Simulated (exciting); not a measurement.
# AgI: the I L₃ edge from the Bethe–Salpeter equation, part 2 of 2

Aim: the I L₃ absorption edge of AgI with the electron–hole interaction treated explicitly, and what each term of the kernel does.

exciting sodium; X-ray absorption, core-level Bethe-Salpeter equation, exchange and statically screened direct term, Tamm-Dancoff, all-electron LAPW+lo LDA.

So far. Step 5 (Independent particles): Maxima (height): 13.4 eV (0.96) and 19.9 eV (0.96). The spectrum differs from the singlet run by 22 % r.m.s. Moving the earlier curve by +2.4 eV leaves 11 %. The highest maximum lies at 13.4 eV (0.96), against 12.0 eV (1.00). Step 6 (Exchange alone): Maxima (height): 13.4 eV (0.96) and 19.9 eV (0.96). The spectrum is that of the independent-particle run within 1 %.

### 8. Ground state with other settings

Level of this step: all-electron LAPW+lo DFT, LDA, ZORA valence, Dirac core, self-consistent field (exciting).

In this try the input is made faulty on purpose, to show what that does.

input.xml

```
<input>
  <title>AgI</title>
  <structure speciespath="." autormt="false" epslat="1.0e-5">
    <crystal>
      <basevect>0.0000000000 5.7324841980 5.7324841980</basevect>
      <basevect>5.7324841980 0.0000000000 5.7324841980</basevect>
      <basevect>5.7324841980 5.7324841980 0.0000000000</basevect>
    </crystal>
    <species speciesfile="I.xml" rmt="2.300">
      <atom coord="0.5000000000 0.5000000000 0.5000000000"/>
    </species>
    <species speciesfile="Ag.xml" rmt="2.300">
      <atom coord="0.0000000000 0.0000000000 0.0000000000"/>
    </species>
  </structure>
  <groundstate do="fromscratch" xctype="LDA_PW" ngridk="4 4 4" rgkmax="7" gmaxvr="14" nempty="8" swidth="0.001" maxscl="3" epsengy="1e-5"/>
</input>
```

SPECIES.xml, added lines

```
<lo l="L">  <!-- L = 0, 1, 2 -->
  <wf matchingOrder="0" trialEnergy="0.1500" searchE="false"/>
  <wf matchingOrder="1" trialEnergy="0.1500" searchE="false"/>
  <wf matchingOrder="0" trialEnergy="0.9000" searchE="false"/>
</lo>
```

Run with:

```sh
OMP_NUM_THREADS=1 mpirun -n 2 exciting
```

Numbers of over 12 decimals in the logs are rounded to 6 here.

What it wrote:

```text
EXCITING SODIUM started
********************************************************************************
* Ground-state run starting from atomic densities                              *
********************************************************************************
+ Starting initialization                                                      +
[... lattice and species ...]
 Spin treatment                             :    spin-unpolarised
 Number of Bravais lattice symmetries       :      48
 Number of crystal symmetries               :      48
 k-point grid                               :       4    4    4
 Total number of k-points                   :       8
 k-point set is reduced with crystal symmetries
 R^MT_min * |G+k|_max (rgkmax)              :       7.00000000
 Species with R^MT_min                      :       1 (I)
 Maximum |G+k| for APW functions            :       3.04347826
 Maximum |G| for potential and density      :      14.00000000
 G-vector grid sizes                        :      40    40    40
 Total number of G-vectors                  :   17477
 Maximum angular momentum used for
     APW functions                          :       8
     computing H and O matrix elements      :       8
     potential and density                  :       8
     inner part of muffin-tin               :       2
 Total nuclear charge                       :    -100.00000000
 Total electronic charge                    :     100.00000000
 Total core charge                          :      64.00000000
 Total valence charge                       :      36.00000000
 Number of empty states                     :       8
 Total number of valence states             :      27
 Maximum Hamiltonian size                   :     235
 Maximum number of plane-waves              :     190
 Total number of local-orbitals             :      45
 Exchange-correlation type                  :       3
     Perdew-Wang, Phys. Rev. B 45, 13244 (1992)
 Smearing scheme                            :    Gaussian
 Smearing width                             :       0.00100000
 Using multisecant Broyden potential mixing
+ Ending initialization                                                        +
********************************************************************************
* Groundstate module started                                                   *
********************************************************************************
 Output level for this task is set to normal
+ Self-consistent loop started                                                 +
 Density and potential initialised from atomic data
+ SCF iteration number :    1                                                  +
 Total energy                               :    -12418.66899465
 _______________________________________________________________
[...]
Total energy                               :    -12423.23369306
 _______________________________________________________________
 Fermi energy                               :         0.18113551
 Kinetic energy                             :     13096.03558313
 Coulomb energy                             :    -25198.91305218
 Exchange energy                            :      -310.78258880
 Correlation energy                         :        -9.57363521
 DOS at Fermi energy (states/Ha/cell)       :         0.00000000
 Electron charges :
     core                                   :        64.00000000
     core leakage                           :         0.00120672
     valence                                :        36.00000000
     interstitial                           :         4.92740759
     charge in muffin-tin spheres :
                  atom     1     I          :        49.94189281
                  atom     2    Ag          :        45.13069959
     total charge in muffin-tins            :        95.07259241
     total charge                           :       100.00000000
 Estimated fundamental gap                  :         0.01324266
        valence-band maximum at    3      0.5000  0.0000  0.0000
     conduction-band minimum at    7      0.5000  0.5000  0.0000
 RMS change in effective potential (target) :  0.653326E-01  ( 0.100000E-05)
 Absolute change in total energy   (target) :   4.56470      ( 0.100000E-04)
 Charge distance                   (target) :  0.206834E-02  ( 0.100000E-04)
+ Reached self-consistent loops maximum :    3                                 +
 Total energy                               :    -12424.35575732
 _______________________________________________________________
 Fermi energy                               :         0.17660055
 Kinetic energy                             :     13095.26624337
 Coulomb energy                             :    -25199.24389313
 Exchange energy                            :      -310.80387677
 Correlation energy                         :        -9.57423080
 DOS at Fermi energy (states/Ha/cell)       :         0.00000000
 Electron charges :
     core                                   :        64.00000000
     core leakage                           :         0.00120571
     valence                                :        36.00000000
     interstitial                           :         4.91869107
     charge in muffin-tin spheres :
                  atom     1     I          :        49.92820852
                  atom     2    Ag          :        45.15310041
     total charge in muffin-tins            :        95.08130893
     total charge                           :       100.00000000
 Estimated fundamental gap                  :         0.01278254
        valence-band maximum at    3      0.5000  0.0000  0.0000
     conduction-band minimum at    7      0.5000  0.5000  0.0000
+ Self-consistent loop stopped                                                 +
 STATE.OUT is written
********************************************************************************
* Groundstate module stopped                                                   *
********************************************************************************
 Total time spent (seconds)                 :         9.98
- CAUTION! Warnings have been written in file WARNING.OUT !                    -
| EXCITING SODIUM stopped                                                      =
```

Elapsed: 12 s, on 2 MPI ranks of Intel Xeon at 2.50GHz (Skylake/Cascade Lake), shared host.

No converged result was reached; the numbers in the log don't describe the system.

The fault put into the input: the self-consistent loop is cut at three steps.

### 9. From independent particles to the full kernel

| level | curve passes 0.15 (eV) | highest maximum (eV) | its height |
| --- | --- | --- | --- |
| IP | 1.2 | 13.4 | 0.96 |
| RPA | 1.2 | 13.4 | 0.96 |
| singlet | -0.5 | 12.0 | 1.00 |

| E (eV) | IP | RPA | singlet |
| --- | --- | --- | --- |
| -8.0 | 0.02 | 0.02 | 0.03 |
| -7.0 | 0.02 | 0.02 | 0.03 |
| -6.0 | 0.03 | 0.03 | 0.04 |
| -5.0 | 0.03 | 0.03 | 0.04 |
| -4.0 | 0.04 | 0.04 | 0.05 |
| -3.0 | 0.05 | 0.05 | 0.07 |
| -2.0 | 0.06 | 0.06 | 0.09 |
| -1.0 | 0.07 | 0.07 | 0.12 |
| 0.0 | 0.10 | 0.10 | 0.18 |
| 1.0 | 0.14 | 0.14 | 0.26 |
| 2.0 | 0.19 | 0.19 | 0.35 |
| 3.0 | 0.26 | 0.26 | 0.46 |
| 4.0 | 0.33 | 0.33 | 0.59 |
| 5.0 | 0.43 | 0.43 | 0.70 |
| 6.0 | 0.52 | 0.52 | 0.69 |
| 7.0 | 0.53 | 0.53 | 0.66 |
| 8.0 | 0.53 | 0.53 | 0.69 |
| 9.0 | 0.58 | 0.58 | 0.78 |
| 10.0 | 0.68 | 0.68 | 0.88 |
| 11.0 | 0.79 | 0.79 | 0.96 |
| 12.0 | 0.89 | 0.89 | 1.00 |
| 13.0 | 0.96 | 0.96 | 0.96 |
| 14.0 | 0.96 | 0.96 | 0.90 |
| 15.0 | 0.94 | 0.94 | 0.87 |
| 16.0 | 0.95 | 0.95 | 0.83 |
| 17.0 | 0.93 | 0.93 | 0.78 |
| 18.0 | 0.90 | 0.90 | 0.76 |
| 19.0 | 0.93 | 0.93 | 0.76 |
| 20.0 | 0.96 | 0.96 | 0.71 |

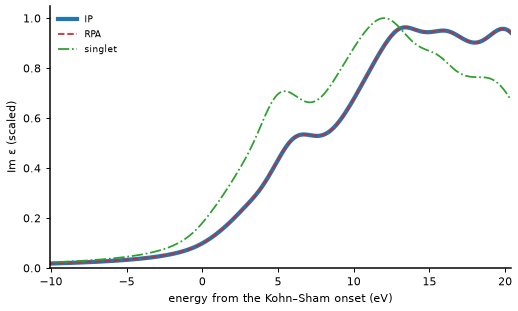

The spectrum at each level.

### 10. What came out

| Property | Result |
| --- | --- |
| absorber and edge | I L₃, atom 1 |
| surroundings | 6 Ag at 3.03 Å (octahedral, site symmetry m-3m) |
| first bright state | 0.10 eV from the Kohn–Sham onset, on this mesh |
| highest maximum | 12.0 eV |
| cost of the BSE run | 46 min on 2 MPI ranks of Intel Xeon at 2.50GHz (Skylake/Cascade Lake), shared host; the last task ran on as many threads |

Is a core exciton bound? Undecided on this mesh: the first bright state (over 5 % of the brightest) lies at 0.10 eV from the Kohn–Sham onset and at -0.30 eV from the lowest bare transition of its own mesh. Exchange alone changes the independent-particle spectrum by 0.0 % r.m.s. Binding energies aren't converged on 64 k points, and fine structure above the first lines is partly noise of the mesh. Exchange and the short-range direct term aren't converged in the kernel cutoff. The zero comes from the unshifted 4×4×4 ground-state mesh; it is exact only where the band minimum lies on that mesh. The conduction states carry no spin here, so the exchange coupling to the spinor core hole is only partly held. This core level is treated alone, with no coupling to its spin–orbit partner. The Kohn–Sham onset, 4471 eV, is no photon energy (tabulated edge of the element: 4557 eV): the scale needs a rigid shift. Bands and screening come from semilocal DFT, whose small gap overscreens. Vibrations and energy-dependent lifetimes are left out. The structure is a published determination, not relaxed.

[Banner, clock and machine lines of the logs are left out without a mark of their own.]

[Logs are printed without paths, hosts, clocks, repeated set-up lines and the standing remarks that a program may print on its own settings, such as how far it seeks lower states.]

[Hosts, paths, dates, database ids (printed as entryN), source tags and the programs' standing remarks are cut or masked in the printed files.]
